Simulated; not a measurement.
# H_O in VO2F (Cc), charge 0

One charge state (0) of a hydrogen on a lattice site in VO2F (Cc), run in a cell of 64 host atoms with 1 O taken out and 1 H put in.

Main program and level: unnamed code; plane-wave PAW DFT, PBEsol; relaxation and single points of a defect supercell.

### Step 1. Set-up

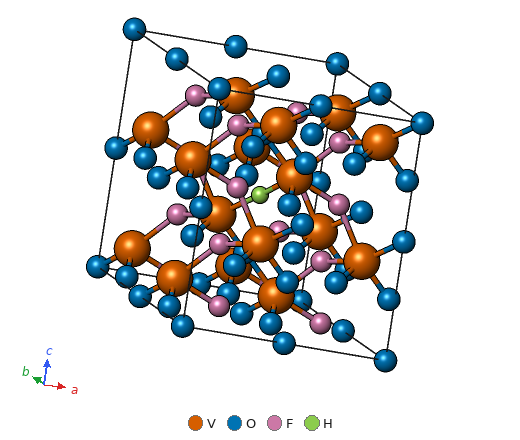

Start, viewed slightly off an axis; vanadium orange, oxygen blue, fluorine pink, hydrogen green. Bonds to atoms that aren't drawn are left out. Some periodic images of atoms are drawn too.

The cell holds 64 atoms: 16 V, 31 O, 16 F and 1 H. Its edges and angles: a = 10.492 Å, b = 10.492 Å, c = 10.358 Å, α = 119.4°, β = 119.4°, γ = 58.5°. It derives from VO2F (space group Cc). Nearest the centre at fractional (0.516, 0.495, 0.529): H30 at 0.00 Å, V42 at 1.69 Å, V17 at 1.85 Å, F32 at 2.58 Å, O45 at 2.59 Å, O36 at 2.60 Å, O44 at 2.60 Å, O19 at 2.63 Å.

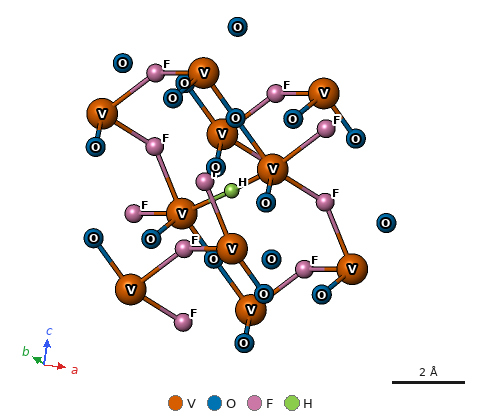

The atoms within 5 Å of the centre. Bonds to atoms that aren't drawn are left out.

Structure file:

```xyz
64
Lattice="9.1549 -5.1250 -0.0049 9.1549 5.1250 -0.0049 -5.8211 0.0000 8.5678" Properties=species:S:1:pos:R:3 pbc="T T T"
V     2.2699   -1.3602    3.4081
V     3.7252    1.3602    1.2661
O     0.9214   -0.9994    2.6102
O     3.0489    2.6672    2.3915
O     2.3767    0.9994    0.4682
O     4.5042   -2.6672    0.2495
F     3.2866    0.1488    2.8749
F     4.7419   -0.1488    0.7330
V    -0.6406   -1.3602    7.6919
V     0.8147    1.3602    5.5500
O    -1.9892   -0.9994    6.8941
O     0.1384    2.6672    6.6754
O    -0.5339    0.9994    4.7521
O     1.5936   -2.6672    4.5334
F     0.3760    0.1488    7.1588
F     1.8313   -0.1488    5.0168
V     6.8474    1.2024    3.4056
V     8.3027    3.9227    1.2637
O     5.4988    1.5631    2.6077
O     7.6264    5.2298    2.3890
O     6.9541    3.5619    0.4658
O     9.0817   -0.1047    0.2471
F     7.8640    2.7113    2.8724
F     9.3193    2.4137    0.7305
V     3.9368    1.2024    7.6895
V     5.3921    3.9227    5.5475
O     2.5883    1.5631    6.8916
O     4.7158    5.2298    6.6729
O     4.0436    3.5619    4.7497
H     6.1711   -0.1047    4.5310
F     4.9535    2.7113    7.1563
F     6.4087    2.4137    5.0144
V     6.8474   -3.9227    3.4056
V     8.3027   -1.2024    1.2637
O     5.4988   -3.5619    2.6077
O     7.6264    0.1047    2.3890
O     6.9541   -1.5631    0.4658
O     9.0817   -5.2298    0.2471
F     7.8640   -2.4137    2.8724
F     9.3193   -2.7113    0.7305
V     3.9368   -3.9227    7.6895
V     5.3921   -1.2024    5.5475
O     2.5883   -3.5619    6.8916
O     4.7158    0.1047    6.6729
O     4.0436   -1.5631    4.7497
O     6.1711   -5.2298    4.5310
F     4.9535   -2.4137    7.1563
F     6.4087   -2.7113    5.0144
V    11.4249   -1.3602    3.4031
V    12.8801    1.3602    1.2612
O    10.0763   -0.9994    2.6053
O    12.2038    2.6672    2.3865
O    11.5316    0.9994    0.4633
O    13.6591   -2.6672    0.2446
F    12.4415    0.1488    2.8700
F    13.8968   -0.1488    0.7280
V     8.5143   -1.3602    7.6870
V     9.9696    1.3602    5.5451
O     7.1657   -0.9994    6.8892
O     9.2933    2.6672    6.6704
O     8.6210    0.9994    4.7472
O    10.7485   -2.6672    4.5285
F     9.5309    0.1488    7.1539
F    10.9862   -0.1488    5.0119
```

Known beforehand: the electronic dielectric constant, principal values (4.32, 4.78, 6.43), and the static one, principal values (7.47, 17.42, 45.45), from a response run on this crystal (DFPT, PBEsol) at that run's own cell.

The cell's shortest repeat is 10.3 Å.

Spin is on, and the cell's moment is fixed at 1 μB.

### Step 2. Geometry, PBEsol

Each atom starts 0.05 Å or so off its site in a random direction. Forces are taken at one point at (¼, ¼, ¼). The electron count is odd, so at least one spin is unpaired; this run locks the moment at 1 μB.

q0_M1.relax/input.yaml

```yaml
crystal:
  lattice:
    - [4.57745195, -2.56252215, -0.00245987]
    - [4.57745195, 2.56252215, -0.00245987]
    - [-2.91056248, 0.0, 4.28389078]
  atoms:
    - { symbol: V, position: [0.76645262, 0.23566067, 0.79612723] }
    - { symbol: V, position: [0.23566067, 0.76645262, 0.29612723] }
    - { symbol: O, position: [0.48946902, 0.09945565, 0.60963918] }
    - { symbol: O, position: [-0.00972876, 1.03113529, 0.55883258] }
    - { symbol: O, position: [0.09945565, 0.48946902, 0.10963918] }
    - { symbol: O, position: [1.03113529, -0.00972876, 0.05883258] }
    - { symbol: F, position: [0.54353177, 0.60159274, 0.67175302] }
    - { symbol: F, position: [0.60159274, 0.54353177, 0.17175302] }
  supercell: [2, 2, 2]
  defects: [{ substitution: { at: 29, symbol: H } }]
basis:
  ecutwfc: 420
  xc_grid: 2
hamiltonian:
  xc: pbesol
kpoints:
  mp_grid: { grid: [1, 1, 1], shift: [0.25, 0.25, 0.25] }
magnetization:
  spin_polarized: true
  initial_magnetization: 1
  spin_locking: { lock_magnetization: hard }
scf:
  occupations: { method: fixed }
  max_iter: 60
output:
  forces: true
  charged_corrections:
    epsilon: [[5.36, 0.0, -1.05], [0.0, 4.78, 0.0], [-1.05, 0.0, 5.39]]
    static_epsilon: [[25.77, 0.0, -18.98], [0.0, 17.42, 0.0], [-18.98, 0.0, 27.15]]
relax:
  f_tol: 0.02
  max_steps: 80
  random_displacement: { amplitude: 0.05, seed: 6920 }
checkpoint:
  write: "../q0_M1.relax.run"
  compress: false
  write_wavefunctions: true
  write_every: 100000
```

Launch:

```bash
dft run input.yaml --threads 4 --pin off --max-ram 7536MiB --backend cpu --events-out ev --progress --plain --runs-dir out
```

Numbers of over 12 decimals in the logs are rounded to 6 here.

The program printed:

```text
[... repeated set-up lines and file paths are left out, and long positions are rounded to six places ...]
Engine: dft, aarch64-unknown-linux-gnu
Pseudopotentials: kind: paw
Pseudopotential: V, paw, valence charge 13, recommended cutoff 420 eV (normal), V.paw
Pseudopotential: O, paw, valence charge 6, recommended cutoff 420 eV (normal), O.paw
Pseudopotential: F, paw, valence charge 7, recommended cutoff 420 eV (normal), F.paw
Pseudopotential: H, paw, valence charge 1, recommended cutoff 420 eV (normal), H.paw
Functional definition: PBEsol
  exchange = pbesol_x
  correlation = pbesol_c
Crystal: 64 atoms, lattice volume = 803.695 Å³
Basis set: ecut = 420 eV, 15709 PW (Γ), exchange–correlation on 144×144×144 points (8 copies of the dense FFT grid, shifted against one another)
Bands: 318, of which v1, the nominal top of the filled ones, is band 254 counted from 1 (253 counted from 0)
Symmetry: 1 space group operations
k-points: 1
Non-local potential: V, projectors of the file, l = 0: 3, l = 1: 2, l = 2: 3, l = 3: 1
Non-local potential: O, projectors of the file, l = 0: 2, l = 1: 2, l = 2: 1
Non-local potential: F, projectors of the file, l = 0: 2, l = 1: 2, l = 2: 1
Non-local potential: H, projectors of the file, l = 0: 2, l = 1: 1
PAW form: soft (Blöchl's): semilocal exchange-correlation on the pseudo side does not see the compensation charge
PAW frozen core: V, regenerated for the run's functional, and the local potential with it (the file was generated under x = pbe(κ = 0.804, μ = 0.219515), c = pbe(β = 0.066725))
PAW frozen core: O, regenerated for the run's functional, and the local potential with it (the file was generated under x = pbe(κ = 0.804, μ = 0.219515), c = pbe(β = 0.066725))
PAW frozen core: F, regenerated for the run's functional, and the local potential with it (the file was generated under x = pbe(κ = 0.804, μ = 0.219515), c = pbe(β = 0.066725))
PAW one-centre angular grid: V, 590 points (default); XC on 64 Gauss nodes
PAW one-centre angular grid: O, 110 points (default); XC on 64 Gauss nodes
PAW one-centre angular grid: F, 110 points (default); XC on 64 Gauss nodes
PAW one-centre angular grid: H, 110 points (default); XC on 64 Gauss nodes
Initial density: superposition of atomic densities (chi_scale 0.1, normalization cell, long waves kept (reshape's long-wave potential 0.15 eV rms))
Starting moments: Σ|m| = 1 μB on 64 of 64 sites
Initial wavefunctions: pseudopotential atomic-orbital guess
Functional: x = pbesol(κ = 0.804, μ = 0.123457), c = pbesol(β = 0.046)
SCF iter   1: F=—  HF=-76549.856011 eV  |F-HF|=—  |Δ(HF+E_count)|=         —  Δρ=2.36e-1 (↑2.36e-1 ↓2.36e-1)  dr2=2.34e3  dr2_m=2.84e-2  M=1.000 μB ∫|m|=1.020 μB  β_m=0.30  ethr=3.10e-3  ⟨swp⟩=5.0  Hψ=1778  notcnv=0  defer=112
preconditioner: auto → Resta (q_TF=auto, 2.527 Å⁻¹)  ε∞=7.8  [insulator: Δε(μ)=0.052 eV  Ē_g=9.777 eV  n_scr=206 (ndim 8)  ℏωp=25.5 eV  f_vac=0.093  ε∞_Penn≈7.8]
spin=Collinear: Resta preconditioning applied to the charge; magnetization (m = ρ↑ − ρ↓) channel mixes plain (no charge-response kernel on spin).
SCF iter   2: F=—  HF=-76472.170645 eV  |F-HF|=—  |Δ(HF+E_count)|=    7.77e1  Δρ=1.12e-1 (↑1.10e-1 ↓1.12e-1)  dr2=3.05e2  dr2_m=1.94e-1  M=1.000 μB ∫|m|=1.071 μB  β_m=0.27  ethr=3.10e-3  ⟨swp⟩=4.0  Hψ=1885  notcnv=0  defer=117
SCF iter   3: F=—  HF=-76418.719496 eV  |F-HF|=—  |Δ(HF+E_count)|=    5.35e1  Δρ=5.81e-2 (↑5.64e-2 ↓5.81e-2)  dr2=7.49e1  dr2_m=7.65e-2  M=1.000 μB ∫|m|=1.065 μB  β_m=0.43  ethr=3.10e-3  ⟨swp⟩=3.0  Hψ=1179  notcnv=0  defer=122
SCF iter   4: F=—  HF=-76404.348326 eV  |F-HF|=—  |Δ(HF+E_count)|=    1.44e1  Δρ=2.80e-2 (↑2.80e-2 ↓1.84e-2)  dr2=1.62e1  dr2_m=6.00e-1  M=1.000 μB ∫|m|=1.229 μB  β_m=0.46  ethr=3.10e-3  ⟨swp⟩=3.0  Hψ=1203  notcnv=0  defer=122
SCF iter   5: F=—  HF=-76403.899544 eV  |F-HF|=—  |Δ(HF+E_count)|=   4.49e-1  Δρ=2.17e-2 (↑2.17e-2 ↓1.65e-2)  dr2=1.53e1  dr2_m=1.46e-1  M=1.000 μB ∫|m|=1.157 μB  β_m=0.39  ethr=3.10e-3  ⟨swp⟩=2.5  Hψ=1426  notcnv=0  defer=123
SCF iter   6: F=—  HF=-76402.994693 eV  |F-HF|=—  |Δ(HF+E_count)|=   9.05e-1  Δρ=1.06e-2 (↑1.06e-2 ↓8.90e-3)  dr2=3.92e0  dr2_m=7.64e-2  M=1.000 μB ∫|m|=1.348 μB  β_m=0.44  ethr=3.02e-3  ⟨swp⟩=2.5  Hψ=663  notcnv=0  defer=122
SCF iter   7: F=—  HF=-76402.987662 eV  |F-HF|=—  |Δ(HF+E_count)|=   7.03e-3  Δρ=1.11e-2 (↑1.11e-2 ↓7.65e-3)  dr2=3.42e0  dr2_m=1.27e-1  M=1.000 μB ∫|m|=1.390 μB  β_m=0.40  ethr=7.73e-4  ⟨swp⟩=3.5  Hψ=1008  notcnv=0  defer=123
SCF iter   8: F=—  HF=-76402.785463 eV  |F-HF|=—  |Δ(HF+E_count)|=   2.02e-1  Δρ=5.78e-3 (↑5.78e-3 ↓4.65e-3)  dr2=1.11e0  dr2_m=2.10e-2  M=1.000 μB ∫|m|=1.443 μB  β_m=0.41  ethr=6.74e-4  ⟨swp⟩=2.0  Hψ=686  notcnv=0  defer=121
SCF iter   9: F=—  HF=-76402.703686 eV  |F-HF|=—  |Δ(HF+E_count)|=   8.18e-2  Δρ=3.26e-3 (↑3.26e-3 ↓2.94e-3)  dr2=3.91e-1  dr2_m=5.72e-3  M=1.000 μB ∫|m|=1.474 μB  β_m=0.46  ethr=2.18e-4  ⟨swp⟩=2.0  Hψ=791  notcnv=0  defer=125
SCF iter  10: F=—  HF=-76402.684920 eV  |F-HF|=—  |Δ(HF+E_count)|=   1.88e-2  Δρ=2.60e-3 (↑2.60e-3 ↓1.70e-3)  dr2=1.81e-1  dr2_m=6.06e-3  M=1.000 μB ∫|m|=1.483 μB  β_m=0.43  ethr=7.71e-5  ⟨swp⟩=3.0  Hψ=806  notcnv=0  defer=125
SCF iter  11: F=—  HF=-76402.685441 eV  |F-HF|=—  |Δ(HF+E_count)|=   5.21e-4  Δρ=7.54e-4 (↑7.54e-4 ↓6.67e-4)  dr2=2.43e-2  dr2_m=4.88e-4  M=1.000 μB ∫|m|=1.504 μB  β_m=0.50  ethr=3.57e-5  ⟨swp⟩=2.5  Hψ=730  notcnv=0  defer=125
SCF iter  12: F=—  HF=-76402.695915 eV  |F-HF|=—  |Δ(HF+E_count)|=   1.05e-2  Δρ=6.65e-4 (↑6.65e-4 ↓5.03e-4)  dr2=1.09e-2  dr2_m=5.56e-4  M=1.000 μB ∫|m|=1.515 μB  β_m=0.45  ethr=4.79e-6  ⟨swp⟩=2.5  Hψ=874  notcnv=0  defer=125
SCF iter  13: F=—  HF=-76402.697362 eV  |F-HF|=—  |Δ(HF+E_count)|=   1.45e-3  Δρ=4.19e-4 (↑4.19e-4 ↓3.13e-4)  dr2=4.33e-3  dr2_m=1.89e-4  M=1.000 μB ∫|m|=1.511 μB  β_m=0.44  ethr=2.15e-6  ⟨swp⟩=3.0  Hψ=806  notcnv=0  defer=125
SCF iter  14: F=—  HF=-76402.698429 eV  |F-HF|=—  |Δ(HF+E_count)|=   1.07e-3  Δρ=2.62e-4 (↑2.62e-4 ↓1.61e-4)  dr2=1.35e-3  dr2_m=9.26e-5  M=1.000 μB ∫|m|=1.511 μB  β_m=0.49  ethr=8.53e-7  ⟨swp⟩=2.0  Hψ=850  notcnv=0  defer=125
SCF iter  15: F=—  HF=-76402.698973 eV  |F-HF|=—  |Δ(HF+E_count)|=   5.43e-4  Δρ=1.76e-4 (↑1.76e-4 ↓1.33e-4)  dr2=8.74e-4  dr2_m=1.71e-5  M=1.000 μB ∫|m|=1.511 μB  β_m=0.44  ethr=2.66e-7  ⟨swp⟩=2.0  Hψ=864  notcnv=0  defer=125
SCF iter  16: F=—  HF=-76402.699053 eV  |F-HF|=—  |Δ(HF+E_count)|=   8.02e-5  Δρ=6.94e-5 (↑6.94e-5 ↓6.14e-5)  dr2=1.90e-4  dr2_m=3.01e-6  M=1.000 μB ∫|m|=1.509 μB  β_m=0.45  ethr=1.72e-7  ⟨swp⟩=2.0  Hψ=772  notcnv=0  defer=125
[...]
relax step  15: F+E_penalty+E_count = -76404.85130314 eV  Δ(F+E_penalty+E_count) = -1.031e-3 eV  max|allowed force component| = 2.794e-2 eV/Å  Δτ_max = 0.0152 Å  (10 SCF iters, dr2 threshold 9.55e-7 eV, accepted)
relax step  16: F+E_penalty+E_count = -76404.85283787 eV  Δ(F+E_penalty+E_count) = -1.535e-3 eV  max|allowed force component| = 2.174e-2 eV/Å  Δτ_max = 0.0415 Å  (12 SCF iters, accepted)
relax step  17: F+E_penalty+E_count = -76404.85359525 eV  Δ(F+E_penalty+E_count) = -7.574e-4 eV  max|allowed force component| = 2.209e-2 eV/Å  Δτ_max = 0.0304 Å  (12 SCF iters, accepted)
SCF iter   1: F=—  HF=-76404.861556 eV  |F-HF|=—  |Δ(HF+E_count)|=         —  Δρ=1.14e-3 (↑1.14e-3 ↓1.09e-3)  dr2=1.85e-2  dr2_m=8.44e-5  M=1.000 μB ∫|m|=1.585 μB  β_m=0.30  ethr=3.59e-5  ⟨swp⟩=5.0  Hψ=1239  notcnv=0  defer=125
SCF iter   2: F=—  HF=-76404.857684 eV  |F-HF|=—  |Δ(HF+E_count)|=   3.87e-3  Δρ=7.63e-4 (↑7.63e-4 ↓7.26e-4)  dr2=8.81e-3  dr2_m=5.25e-5  M=1.000 μB ∫|m|=1.585 μB  β_m=0.59  ethr=3.65e-6  ⟨swp⟩=1.0  Hψ=678  notcnv=0  defer=123
SCF iter   3: F=—  HF=-76404.855469 eV  |F-HF|=—  |Δ(HF+E_count)|=   2.21e-3  Δρ=5.92e-4 (↑5.92e-4 ↓4.95e-4)  dr2=1.13e-2  dr2_m=7.41e-5  M=1.000 μB ∫|m|=1.587 μB  β_m=0.43  ethr=1.74e-6  ⟨swp⟩=2.0  Hψ=898  notcnv=0  defer=125
SCF iter   4: F=—  HF=-76404.854341 eV  |F-HF|=—  |Δ(HF+E_count)|=   1.13e-3  Δρ=1.27e-4 (↑1.27e-4 ↓1.08e-4)  dr2=3.33e-4  dr2_m=5.14e-6  M=1.000 μB ∫|m|=1.585 μB  β_m=0.50  ethr=1.74e-6  ⟨swp⟩=2.0  Hψ=804  notcnv=0  defer=125
SCF iter   5: F=—  HF=-76404.854311 eV  |F-HF|=—  |Δ(HF+E_count)|=   2.94e-5  Δρ=1.06e-4 (↑1.06e-4 ↓8.50e-5)  dr2=3.02e-4  dr2_m=4.05e-6  M=1.000 μB ∫|m|=1.586 μB  β_m=0.47  ethr=6.58e-8  ⟨swp⟩=2.0  Hψ=800  notcnv=0  defer=121
SCF iter   6: F=—  HF=-76404.854279 eV  |F-HF|=—  |Δ(HF+E_count)|=   3.24e-5  Δρ=4.71e-5 (↑4.71e-5 ↓3.74e-5)  dr2=6.16e-5  dr2_m=8.72e-7  M=1.000 μB ∫|m|=1.585 μB  β_m=0.42  ethr=5.96e-8  ⟨swp⟩=2.0  Hψ=794  notcnv=0  defer=121
SCF iter   7: F=—  HF=-76404.854182 eV  |F-HF|=—  |Δ(HF+E_count)|=   9.68e-5  Δρ=1.62e-5 (↑1.62e-5 ↓1.37e-5)  dr2=7.15e-6  dr2_m=1.17e-7  M=1.000 μB ∫|m|=1.585 μB  β_m=0.52  ethr=1.21e-8  ⟨swp⟩=1.0  Hψ=636  notcnv=0  defer=121
SCF iter   8: F=—  HF=-76404.854186 eV  |F-HF|=—  |Δ(HF+E_count)|=   3.61e-6  Δρ=1.51e-5 (↑1.51e-5 ↓1.44e-5)  dr2=7.37e-6  dr2_m=4.59e-8  M=1.000 μB ∫|m|=1.585 μB  β_m=0.50  ethr=1.41e-9  ⟨swp⟩=2.0  Hψ=954  notcnv=0  defer=121
SCF iter   9: F=—  HF=-76404.854187 eV  |F-HF|=—  |Δ(HF+E_count)|=   1.21e-6  Δρ=9.01e-6 (↑9.01e-6 ↓7.10e-6)  dr2=1.80e-6  dr2_m=2.49e-8  M=1.000 μB ∫|m|=1.585 μB  β_m=0.50  ethr=1.41e-9  ⟨swp⟩=2.0  Hψ=798  notcnv=0  defer=121
SCF iter  10: F=—  HF=-76404.854188 eV  |F-HF|=—  |Δ(HF+E_count)|=   8.28e-7  Δρ=3.51e-6 (↑3.51e-6 ↓3.44e-6)  dr2=4.34e-7  dr2_m=2.13e-9  M=1.000 μB ∫|m|=1.585 μB  β_m=0.45  ethr=3.56e-10  ⟨swp⟩=2.0  Hψ=791  notcnv=0  defer=121
SCF iter  11: F=—  HF=-76404.854188 eV  |F-HF|=—  |Δ(HF+E_count)|=   1.51e-7  Δρ=1.93e-6 (↑1.93e-6 ↓1.67e-6)  dr2=1.16e-7  dr2_m=6.73e-10  M=1.000 μB ∫|m|=1.585 μB  β_m=0.47  ethr=8.56e-11  ⟨swp⟩=2.0  Hψ=800  notcnv=0  defer=121
SCF iter  12: F=-76404.854188 eV  HF=-76404.854188 eV  |F-HF|=4.05e-8  |Δ(HF+E_count)|=   7.28e-8  Δρ=1.04e-6 (↑1.04e-6 ↓9.38e-7)  dr2=3.24e-8  dr2_m=1.76e-10  M=1.000 μB ∫|m|=1.585 μB  ethr=1.97e-11  ⟨swp⟩=3.0  Hψ=1436  notcnv=0
SCF 18 converged in 12 iterations: F = -76404.854188 eV  dr2 = 3.24e-8
relax step  18: F+E_penalty+E_count = -76404.85418794 eV  Δ(F+E_penalty+E_count) = -5.927e-4 eV  max|allowed force component| = 1.595e-2 eV/Å  Δτ_max = 0.0248 Å  (12 SCF iters, accepted)
NSCF: frozen V_eff on 1 k-points
the band table was solved once a step of the walk had ended and its energy, with any forces and stress, was formed, with the checks that follow a solve (2365 applications of the Hamiltonian). They found nothing against the state; [...]
SCF converged after 12 iterations
Stability checked in part: among states of this total moment the steps that led to this state did not find it unstable. No probe was made; neither looks for a lower state of another moment (fixed_total_moment; see scf.lower_state_search)
Magnetization: 1.0000 μB (254.0000 up, 253.0000 down)
Absolute magnetization: 1.5850 μB (∫|ρ↑−ρ↓|, with the PAW one-centre terms)
Spin contamination: 0.0090 ħ² per cell (⟨S²⟩ above its minimum at these occupations)
Per-site moments (μB) at R_I (Å): [(0.000232226, 0.663547), (0.000229451, 0.662990), (-0.000471972, 0.663547), [... 61 left out ...]
Free energy (F): -76404.854188 eV
Harris-Foulkes:  -76404.854188 eV  (|F-HF|=4.05e-8)
Internal energy: -76404.854188 eV  (E = F + TS)
E sigma→0 (E₀):  -76404.854188 eV
Fermi energy:    4.933103 (↑ 4.933103, ↓ 3.456198) eV
--- Per-component energies (eV) ---
  E_band       = -6389.537867
  E_kinetic    = 14048.150742
  E_local      = -50399.082314  (includes V_loc(G=0)·N_el)
  E_nonlocal   = 1879.648024
  E_hartree    = 20210.067290
  E_xc         = -5562.613331
  E_vxc        = -7122.697750  (∫ρ·V_xc dr)
  E_paw        = -25138.760318  (= ΣΔE_a)
  E_vpaw       = -5215.800189  (= ΣTr[D̂ρ^β])
  E_aug_tail   = 0.110880  (compensation charges beyond the density's cutoff)
  E_ewald      = -31446.543034
  E_core_change = 4.167873  (= ΣΔE_core)
  E_smearing   = -0.000000  (= −TS)
  E_closure    = 0.000000  (closes the sum)
  Σ components = -76404.854188   (vs F -76404.854188, Δ=0.00e0)
--- Forces (eV/Å), atoms counted from 1 ---
  atom   1  V     -0.00742560     0.00746036    -0.00151668
  atom   2  V     -0.00634625    -0.00013947    -0.00752542
  [... 14 atoms left out ...]
  atom  17  V      0.00453743     0.00442472     0.01554512
  [... 1 atom left out ...]
  atom  19  O     -0.00613336     0.00013594    -0.00389733
  [... 10 atoms left out ...]
  atom  30  H     -0.00100737     0.00214188    -0.00347593
  [... 1 atom left out ...]
  atom  32  F     -0.00129669    -0.00156268    -0.00157727
  [... 3 atoms left out ...]
  atom  36  O      0.00524136    -0.01414560    -0.01510992
  [... 5 atoms left out ...]
  atom  42  V      0.00027140     0.01278213     0.01515755
  [... 1 atom left out ...]
  atom  44  O      0.00490827    -0.01595207    -0.01338950
  atom  45  O     -0.00183697    -0.00521848     0.00379438
  [... 2 atoms left out ...]
  atom  48  F     -0.00502314     0.00291996     0.00286979
  [... 12 atoms left out ...]
  atom  61  O     -0.00565606    -0.00223389    -0.00249947
  [... 3 atoms left out ...]
  max |Σ_I F_I| component: 2.61e-4 eV/Å
--- Band table (eV) ---
  k-point 0 ↑: bands = ["-60.5112", "-60.4945", "-60.4881", "-60.4723", [... 310 left out ...] "8.9310", "9.0802", "9.3259", "9.4964"]
  k-point 0 ↓: bands = ["-60.5108", "-60.4941", "-60.4877", "-60.4720", [... 310 left out ...] "8.9832", "9.1038", "9.3677", "9.5263"]
--- Relaxed structure (18 steps of the walk, 16 accepted, 0 SCFs on fresh bases) ---
  F+E_penalty+E_count = -76404.85418794 eV   max|allowed force component| = 1.595e-2 eV/Å
  atoms:
    - { symbol: V, position: [0.382272, 0.116574, 0.395707] }
    - { symbol: V, position: [0.117418, 0.382677, 0.145834] }
    [... 14 atoms left out ...]
    - { symbol: V, position: [0.388777, 0.619034, 0.405991] }
    [... 1 atom left out ...]
    - { symbol: O, position: [0.261524, 0.538124, 0.319548] }
    [... 10 atoms left out ...]
    - { symbol: H, position: [0.513972, 0.519494, 0.551784] }
    [... 1 atom left out ...]
    - { symbol: F, position: [0.292091, 0.781142, 0.572255] }
    [... 3 atoms left out ...]
    - { symbol: O, position: [0.514444, 0.501112, 0.300007] }
    [... 5 atoms left out ...]
    - { symbol: V, position: [0.621000, 0.386987, 0.665478] }
    [... 1 atom left out ...]
    - { symbol: O, position: [0.506954, 0.508422, 0.784835] }
    - { symbol: O, position: [0.536542, 0.263097, 0.542837] }
    [... 2 atoms left out ...]
    - { symbol: F, position: [0.775578, 0.297721, 0.558928] }
    [... 12 atoms left out ...]
    - { symbol: O, position: [0.550628, 0.746072, 0.559116] }
    [... 3 atoms left out ...]
```

Elapsed: 11 min, on 4 threads of Arm Neoverse V1, shared host; peak memory 2.9 GiB; 43 min of CPU time.

(Part 1 of 2 ends here.)

[Logs are printed without paths, hosts, clocks, repeated set-up lines and the standing remarks that a program may print on its own settings, such as how far it seeks lower states.]

[Hosts, paths, dates, database ids (printed as entryN), source tags and the programs' standing remarks are cut or masked in the printed files.]

[A defect's name tells the site on which it was built; relaxed atoms can leave that site.]

[For some hosts the program warned that the k-mesh of the response run may be too coarse for force constants and the static dielectric constant; such warnings are not shown here.]
